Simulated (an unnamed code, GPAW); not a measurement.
# TiS (model structure): what the settings do to the optical spectrum

Settings are changed, step by step, from a base run on TiS (model structure). The structure is a model built here, which may or may not match a known phase. The cell is first relaxed with the unnamed code.

Method: DFT, PBE, plane-wave PAW (GPAW data sets), scalar-relativistic, RPA, optical limit, in GPAW 26.7.0.

### Step 1. The structure

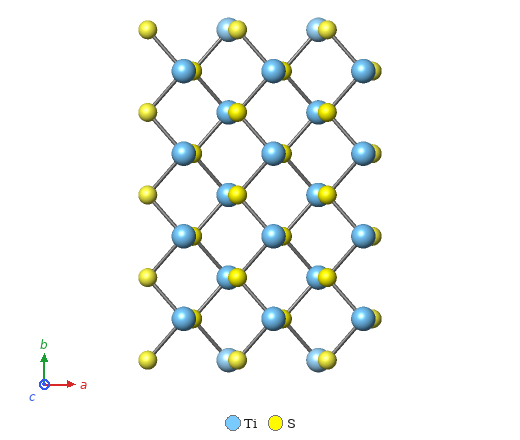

The cell as given, from above (titanium blue, sulfur yellow). 2×3×1 cells are drawn. Some periodic images of atoms are drawn too.

The cell holds 4 atoms: 2 Ti and 2 S. Its edges and angles: a = 4.670 Å, b = 4.296 Å, c = 30.104 Å, α = 90.0°, β = 90.0°, γ = 90.0°. All Sn replaced by Ti in a single layer of SnS. Vacuum lies along c. The height across the vacuum is the one that the program set for its solve, not the one typed.

### Step 2. Relaxation

The structure was built or cut out here, so it is relaxed before any spectrum is computed.

This step: DFT, PBE, plane-wave PAW, default files, scalar-relativistic, relaxation (unnamed code).

input.yaml reads:

```yaml
crystal:
  lattice:
    - [4.66970738, 0.0, 0.0]
    - [0.0, 4.2958291, 0.0]
    - [0.0, 0.0, 18.92544]
  atoms:
    - { symbol: Ti, position: [0.0, 0.0, 0.58327526] }
    - { symbol: Ti, position: [0.5, 0.5, 0.41672474] }
    - { symbol: S, position: [0.0991, 0.0, 0.43572629] }
    - { symbol: S, position: [0.5991, 0.5, 0.56427371] }
  periodic: [true, true, false]
kpoints:
  mp_grid: { grid: [5, 5, 1] }
scf:
  occupations: { method: fermi_dirac, width: 0.05 }
hamiltonian:
  xc: pbe
output:
  forces: true
  stress: true
relax:
  f_tol: 0.02
  max_steps: 50
  cell: {}
```

Started as:

```bash
> dft run input.yaml --threads 1 --pin off --max-ram 4096MiB --backend cpu --events-out ev --progress --plain --runs-dir out
```

Numbers of over 12 decimals in the logs are rounded to 6 here.

The log of the run:

```text
[...]
F+E_penalty+E_count = -6808.76749173 eV   max|allowed force component| = 1.229e-3 eV/Å   (the final SCF, on the basis selected at the relaxed cell)
  cell:  # Å, volume = 329.5177 Å³
    - [3.308488, 0.0, 0.0]
    - [0.0, 3.308444, 0.0]
    - [0.0, 0.0, 30.104084]
  atoms:
    - { symbol: Ti, position: [0.049548, 0, 0.342385] }
    - { symbol: Ti, position: [0.549548, 0.500000, 0.286282] }
    - { symbol: S, position: [0.049552, 0, 0.259404] }
    - { symbol: S, position: [0.549552, 0.500000, 0.369263] }
[key lines of the parts left out:]
SCF converged after 7 iterations
Free energy (F): -6808.767492 eV
Fermi energy:    -3.954879 eV
P = ½ c Tr σ = 0.0057 N/m
```

The job ended after 2.6 min (1 thread of Intel Xeon Platinum 8488C (Sapphire Rapids), shared host; peak memory 0.73 GiB).

With the open boundary the program solves in a cell lengthened to 30.1 Å along the normal; volumes below are of that cell.

Step by step:

```
step  energy less that of the first step (eV)  largest force component (eV/Å)  volume (Å³)
   1                                   0.0000                          2.5802       603.90
   2                                  -1.5024                          2.3797       586.01
   3                                  -2.8578                          1.7560       568.75
   4                                  -3.9323                          1.0477       547.88
   5                                  -4.6885                          0.7578       525.92
   6                                  -5.1553                          0.2995       503.56
   7                                  -5.4530                          0.1572       471.36
   8                                  -5.5678                          0.2740       437.63
   9                                  -5.7347                          0.4952       412.13
  10                                  -6.4326                          1.3795       383.78
  11                                  -7.4908                          1.0188       357.51
  12                                  -8.0732                          0.5800       339.56
  13                                  -8.2128                          0.1571       331.72
  14                                  -8.2185                          0.0596       330.59
  15                                  -8.2188                          0.0815       328.61
  16                                  -8.2195                          0.0243       329.80
  17                                  -8.2195                          0.0009       329.52
 18*                                  -8.2162                          0.0012       329.52
```

Relaxation steps marked * repeat the geometry before them on a plane-wave basis chosen anew for their cell, so energy and pressure can jump there.

The run keeps the 4 symmetry operations that it works with, so distortions that break them were not tested.

```
cell as run  before  after   change
      a (Å)   4.670  3.308  -29.1 %
      b (Å)   4.296  3.308  -23.0 %
```

The atoms that moved most (Å, along periodic axes as changes of fractional coordinates times the final cell, across vacuum about the mean position):

```
atom      dx     dy      dz  length
 Ti1   0.164  0.000  -0.732   0.750
 Ti2   0.164  0.000   0.732   0.750
  S4  -0.164  0.000   0.437   0.467
  S3  -0.164  0.000  -0.437   0.467
```

Final coordinates:

```
Ti S
1.0
     3.30849    0.00000    0.00000
     0.00000    3.30844    0.00000
     0.00000    0.00000   30.10408
Ti S
2 2
Cartesian
  0.1639 0.0000 10.3072
  1.8182 1.6542 8.6183
  0.1639 0.0000 7.8091
  1.8182 1.6542 11.1163
```

The relaxation ends with a largest force component of 0.0012 eV/Å.

### Step 3. Ground state

The self-consistent density comes first; it also tells whether there is a gap, which decides the occupations and the need for a Drude term.

This step: DFT, PBE, plane-wave PAW (GPAW data sets), scalar-relativistic, ground state (GPAW 26.7.0).

The cell differs from the one that the last finished run ended in (c 30.104 → 18.925 Å).

gs.py reads:

```python
from ase import Atoms
from ase.dft.bandgap import bandgap
from gpaw import GPAW, PW, FermiDirac

atoms = Atoms(['Ti', 'Ti', 'S', 'S'],
              cell=[[3.308465742122, 0.000000000000, 0.000000000000],
                    [0.000000000000, 3.308465742122, 0.000000000000],
                    [0.000000000000, 0.000000000000, 18.925440000000]],
              scaled_positions=[[0.049548481100, 0.000000000000, 0.544620009600],
                                [0.549548481100, 0.500000000000, 0.455379990400],
                                [0.049548481100, 0.000000000000, 0.412625172300],
                                [0.549548481100, 0.500000000000, 0.587374827700]],
              pbc=[True, True, False])
atoms.calc = GPAW(mode=PW(450), xc='PBE', kpts={'size': (7, 7, 1), 'gamma': True},
                  occupations=FermiDirac(0.05), maxiter=150, txt='gs.txt')
print('energy (eV)', atoms.get_potential_energy())
print('Fermi level (eV)', atoms.calc.get_fermi_level())
print('valence electrons', atoms.calc.get_number_of_electrons())
print('gap (eV)', bandgap(atoms.calc, output=None)[0])
print('direct gap (eV)', bandgap(atoms.calc, direct=True, output=None)[0])
atoms.calc.write('gs.gpw')
```

Started as:

```bash
> OMP_NUM_THREADS=1 python gs.py
```

The log of the run:

```text
__  _  _
 | _ |_)|_||  |
 |__||  | ||/\| - 26.7.0

Versions:
  Python: 3.12.14
  ASE:    3.29.0
  Numpy:  2.5.5
  Scipy:  1.18.1
  Libxc:  7.0.0

Input parameters:
  mode=PW(ecut=450.000000),
  kpts=MonkhorstPack(size=(7, 7, 1), gamma=True),
  maxiter=150,
  occupations=Occupations(name='fermi-dirac', width=0.05, fixmagmom=False),
  xc=XC(name='PBE')

Diagonalizing LCAO Hamiltonian
Converting LCAO to pw mode
[...]
|          0 |       -57.175 |     2.000 |
|        ... |               |           |
|         11 |        -4.962 |     2.000 |
|         12 |        -2.809 |     2.000 |
[...]
|         24 |         3.386 |     0.000 |
|         25 |         3.386 |     0.000 |

No gap
No difference between direct/indirect transitions
vacuum-level: 4.168  # V

--- standard output ---
energy (eV) -26.699737
Fermi level (eV) 0.276036
valence electrons 36.0
gap (eV) 0.0
direct gap (eV) 0.0
[key lines of the parts left out:]
Converged in 15 steps
Free energy:     -26.710048
dipole moment: (-16.435201, -21.091989, 0.000005)  # |e|*Ang
```

Read-outs, printed or worked out from the files:

| Quantity | Value |
| --- | --- |
| energy | -26.70 eV |
| Fermi energy | 0.2760 eV |
| electrons | 36 |

There are states at the Fermi level within the smearing, so the occupations stay smeared and the carriers get a Drude term.

### Step 4. Bands for the response

At the fixed density, many empty bands are solved on the mesh of the response, since the spectrum sums over them.

This step: DFT, PBE, plane-wave PAW (GPAW data sets), scalar-relativistic, bands at fixed density (GPAW 26.7.0).

nscf.py reads:

```python
from ase.dft.bandgap import bandgap
from gpaw import GPAW, FermiDirac

calc = GPAW('gs.gpw').fixed_density(kpts={'size': (20, 20, 1), 'gamma': True}, nbands=64, convergence={'bands': 58},
                                    occupations=FermiDirac(0.05), txt='nscf.txt')
print('gap (eV)', bandgap(calc, output=None)[0])
print('direct gap (eV)', bandgap(calc, direct=True, output=None)[0])
print('top band over the Fermi level (eV)', min(calc.get_eigenvalues(kpt=k)[57] for k in range(len(calc.get_ibz_k_points()))) - calc.get_fermi_level())
calc.write('full.gpw', mode='all')
```

Started as:

```bash
> OMP_NUM_THREADS=1 python nscf.py
```

The log of the run:

```text
Diagonalizing LCAO Hamiltonian
Converting LCAO to pw mode
convergence criteria:
- Maximum integral of absolute [eigenst]ate change: 4e-08 eV^2 / valence electron
maximum number of iterations: 150

SCF iterations
|iter     |      energy | eigst |  dens |
|iter:   1||             | +3.20 |       |
|iter:   2||             | +1.96 |       |
|iter:   3||             | +0.96 |       |
[...]
|iter:  12||             | -6.54 |       |
|iter:  13||             | -7.12 |       |
|iter:  14||             | -7.53c|       |
SCF steps: 14
  __  _  _
 | _ |_)|_||  |
 |__||  | ||/\| - 26.7.0

Versions:
  Python: 3.12.14
  ASE:    3.29.0
  Numpy:  2.5.5
  Scipy:  1.18.1
  Libxc:  7.0.0

Input parameters:
  mode=PW(ecut=450.000000),
  convergence={'bands': 58},
  gpts=array([18, 18, 96]),
  kpts=MonkhorstPack(size=(20, 20, 1), gamma=True),
  maxiter=150,
  nbands=64,
  occupations=Occupations(name='fermi-dirac', width=0.05, fixmagmom=False),
  parallel={},
  xc=XC(name='PBE')

--- standard output ---
gap (eV) 0.0
direct gap (eV) 0.0
top band over the Fermi level (eV) 15.221687
```

### Step 5. Dielectric function, RPA

Transitions between filled and empty bands, summed over the zone, give the optical response, so mesh, band count and broadening shape it.

The induced potential is part of this response.

This step: DFT, PBE, plane-wave PAW (GPAW data sets), scalar-relativistic, RPA, optical limit (GPAW 26.7.0).

df.py reads:

```python
from gpaw.response.df import DielectricFunction

df = DielectricFunction('full.gpw', frequencies={'type': 'nonlinear', 'domega0': 0.03, 'omega2': 8},
                        ecut=50,
                        eta=0.15,
                        nbands=58,
                        truncation='2D',
                        rate=0.03,
                        txt='df.txt')
for direction in ['x', 'y', 'z']:
    df.get_polarizability(xc='RPA', direction=direction, filename=f'df_{direction}.csv')
```

Started as:

```bash
> OMP_NUM_THREADS=1 python df.py
```

The log of the run:

```text
Using integrator: PointIntegrator
NonLinearFrequencyDescriptor(from 0.000 to 76.487 eV, 515 points)
Nonperiodic BCs:  [False False  True]
Using integrator: PointIntegrator
NonLinearFrequencyDescriptor(from 0.000 to 76.487 eV, 515 points)
Nonperiodic BCs:  [False False  True]
Using integrator: PointIntegrator

Calculating chi0 body with:
    Ground state adapter containing:
    Number of spins: 1
    Number of kpoints: 400
    Number of irreducible kpoints: 121
    Number of completely occupied states: 16
    Number of partially occupied states: 21

[...]
Integral kind: spectral function wings

Calculating drude chi0 with:
    Number of frequency points:515
    Plasma frequency decay rate: 0.03 eV

    Ground state adapter containing:
    Number of spins: 1
    Number of kpoints: 400
    Number of irreducible kpoints: 121
    Number of completely occupied states: 16
    Number of partially occupied states: 21

Symmetries of q_c:
    Direct symmetries (Uq -> q): 2
    Indirect symmetries (TUq -> q): 2
In total 4 allowed symmetries.

121 groups of equivalent kpoints. 69.75% reduction.

Integral kind: intraband
Plasma frequency:
[[2.92-0.j 0.  +0.j 0.  -0.j]
 [0.  +0.j 2.92-0.j 0.  +0.j]
 [0.  -0.j 0.  +0.j 0.  +0.j]]
```

Read-outs, printed or worked out from the files:

| Item | Value |
| --- | --- |
| strongest absorbance peak | 5.620 eV |
| peak absorbance | 14.44 % |

The absorbance of the free sheet, E ∥ x or y has structure finer than the step of the table below, so its rows give means over 1 eV, whole bins alone (the curve runs from 0.305 to 15.1 eV). Peaks (eV: height): 1.5: 8.67, 5.6: 14.4, 7.0: 11.4, 8.5: 10.2.

Table of absorbance of the free sheet, E ∥ x or y by photon energy; means over each step:

```
photon energy (eV)  absorbance of the free sheet, E ∥ x or y (%)
                 1                                          4.44
                 2                                          5.70
                 3                                          4.41
                 4                                          6.38
                 5                                          10.1
                 6                                          12.5
                 7                                          10.1
                 8                                          8.78
                 9                                          8.79
                10                                          8.74
                11                                          9.03
                12                                          7.48
                13                                          6.65
                14                                          5.90
```

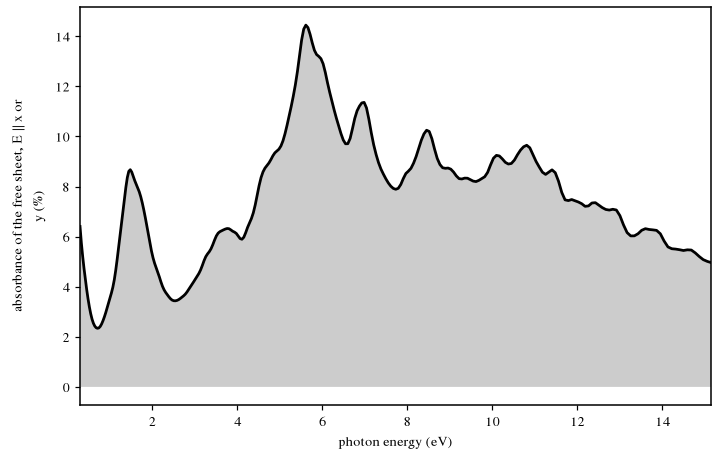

Absorbance of the free sheet, E ∥ x or y, plotted against photon energy.

### Step 6. Fewer bands

The geometry of step 5 again, with the band count changed.

How many empty bands does the window need?

df.py: that of step 5 with these lines changed.

```diff
@@ -5,3 +5,3 @@
                         eta=0.15,
-                        nbands=58,
+                        nbands=31,
                         truncation='2D',
@@ -9,3 +9,3 @@
                         txt='df.txt')
-for direction in ['x', 'y', 'z']:
+for direction in ['x']:
     df.get_polarizability(xc='RPA', direction=direction, filename=f'df_{direction}.csv')
```

Started as:

```bash
> OMP_NUM_THREADS=1 python df.py
```

The log of the run:

```text
Using integrator: PointIntegrator
NonLinearFrequencyDescriptor(from 0.000 to 65.392 eV, 498 points)
Nonperiodic BCs:  [False False  True]
Using integrator: PointIntegrator
NonLinearFrequencyDescriptor(from 0.000 to 65.392 eV, 498 points)
Nonperiodic BCs:  [False False  True]
Using integrator: PointIntegrator

Calculating chi0 body with:
    Ground state adapter containing:
    Number of spins: 1
    Number of kpoints: 400
    Number of irreducible kpoints: 121
    Number of completely occupied states: 16
    Number of partially occupied states: 21

[...]
Integral kind: spectral function wings

Calculating drude chi0 with:
    Number of frequency points:498
    Plasma frequency decay rate: 0.03 eV

    Ground state adapter containing:
    Number of spins: 1
    Number of kpoints: 400
    Number of irreducible kpoints: 121
    Number of completely occupied states: 16
    Number of partially occupied states: 21

Symmetries of q_c:
    Direct symmetries (Uq -> q): 2
    Indirect symmetries (TUq -> q): 2
In total 4 allowed symmetries.

121 groups of equivalent kpoints. 69.75% reduction.

Integral kind: intraband
Plasma frequency:
[[2.92-0.j 0.  +0.j 0.  -0.j]
 [0.  +0.j 2.92-0.j 0.  +0.j]
 [0.  -0.j 0.  +0.j 0.  +0.j]]
```

The runs together. Absorbance of the free sheet against photon energy; read off at these points:

```
photon energy (eV)  base run (%)  fewer bands (%)
              0.50          3.44             3.44
              1.00          3.50             3.50
              1.50          8.63             8.66
              2.00          5.31             5.34
              2.50          3.45             3.47
              3.00          4.26             4.27
              3.50          5.99             6.03
              4.00          6.08             6.13
              4.50          7.90             7.96
              5.00          9.54             9.71
              5.50          13.7             14.0
              5.61          14.4             14.8
              6.00          13.0                -
              6.50          9.84                -
              7.00          11.3                -
              7.50          8.30                -
              8.00          8.57                -
              8.50          10.2                -
              9.00          8.71                -
              9.50          8.26                -
             10.00          9.03                -
             10.50          9.02                -
             10.81          9.64                -
             11.00          9.11                -
             11.50          8.46                -
             12.00          7.39                -
             12.50          7.26                -
             13.00          6.84                -
             13.50          6.23                -
             14.00          5.95                -
             14.50          5.45                -
             15.00          5.05                -
```

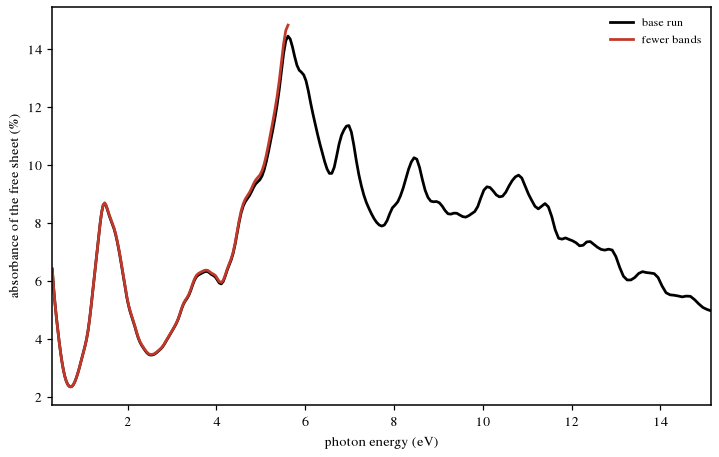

Absorbance of the free sheet, plotted against photon energy.

### Step 7. Local-field cutoff, 100 eV

The size of the dielectric matrix is changed.

df.py reads:

```python
from gpaw.response.df import DielectricFunction

df = DielectricFunction('full.gpw', frequencies={'type': 'nonlinear', 'domega0': 0.03, 'omega2': 8},
                        ecut=100,
                        eta=0.15,
                        nbands=58,
                        truncation='2D',
                        rate=0.03,
                        txt='df.txt')
for direction in ['z']:
    df.get_polarizability(xc='RPA', direction=direction, filename=f'df_{direction}.csv')
```

Started as:

```bash
> OMP_NUM_THREADS=1 python df.py
```

The log of the run:

```text
Using integrator: PointIntegrator
NonLinearFrequencyDescriptor(from 0.000 to 76.487 eV, 515 points)
Nonperiodic BCs:  [False False  True]
Using integrator: PointIntegrator
NonLinearFrequencyDescriptor(from 0.000 to 76.487 eV, 515 points)
Nonperiodic BCs:  [False False  True]
Using integrator: PointIntegrator

Calculating chi0 body with:
    Ground state adapter containing:
    Number of spins: 1
    Number of kpoints: 400
    Number of irreducible kpoints: 121
    Number of completely occupied states: 16
    Number of partially occupied states: 21

[...]
Integral kind: spectral function wings

Calculating drude chi0 with:
    Number of frequency points:515
    Plasma frequency decay rate: 0.03 eV

    Ground state adapter containing:
    Number of spins: 1
    Number of kpoints: 400
    Number of irreducible kpoints: 121
    Number of completely occupied states: 16
    Number of partially occupied states: 21

Symmetries of q_c:
    Direct symmetries (Uq -> q): 2
    Indirect symmetries (TUq -> q): 2
In total 4 allowed symmetries.

121 groups of equivalent kpoints. 69.75% reduction.

Integral kind: intraband
Plasma frequency:
[[2.92-0.j 0.  +0.j 0.  -0.j]
 [0.  +0.j 2.92-0.j 0.  +0.j]
 [0.  -0.j 0.  +0.j 0.  +0.j]]
```

The Im polarisability per area has structure finer than the step of the table below, so its rows give means over 1 eV, whole bins alone (the curve runs from 0.305 to 15.1 eV). Peaks (eV: height): base run 10.3: 0.198, 12.2: 0.212, 13.4: 0.202; local-field cutoff, 100 eV 10.3: 0.196, 12.2: 0.213, 13.4: 0.204.

The runs together. Table of Im polarisability per area by photon energy; means over each step:

```
photon energy (eV)  base run (Å)  local-field cutoff, 100 eV (Å)
                 1       0.00302                         0.00327
                 2       0.00609                         0.00663
                 3       0.00702                         0.00780
                 4       0.00659                         0.00691
                 5        0.0132                          0.0134
                 6        0.0218                          0.0221
                 7        0.0390                          0.0391
                 8        0.0655                          0.0649
                 9         0.113                           0.112
                10         0.169                           0.167
                11         0.159                           0.157
                12         0.191                           0.192
                13         0.185                           0.187
                14         0.176                           0.178
```

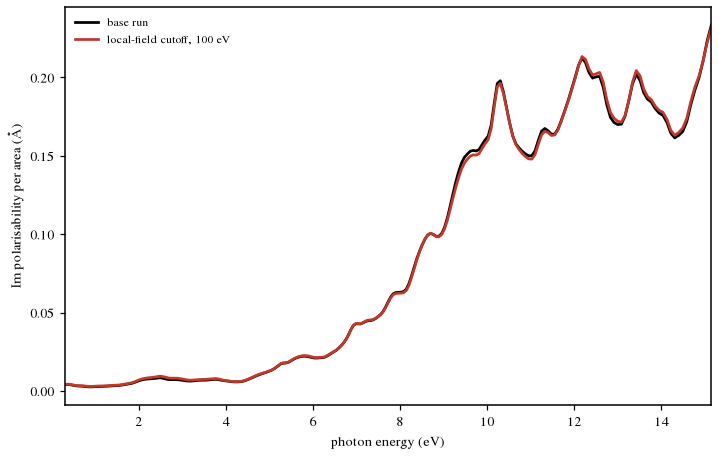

Im polarisability per area, plotted against photon energy.

[end of part 1 of 2]

[Machine, clock and banner lines and Python warnings are left out of the logs.]

[Logs are printed without paths, hosts, clocks, repeated set-up lines and the standing remarks that a program may print on its own settings, such as how far it seeks lower states.]

[Hosts, paths, dates, database ids (printed as entryN), source tags and the programs' standing remarks are cut or masked in the printed files.]
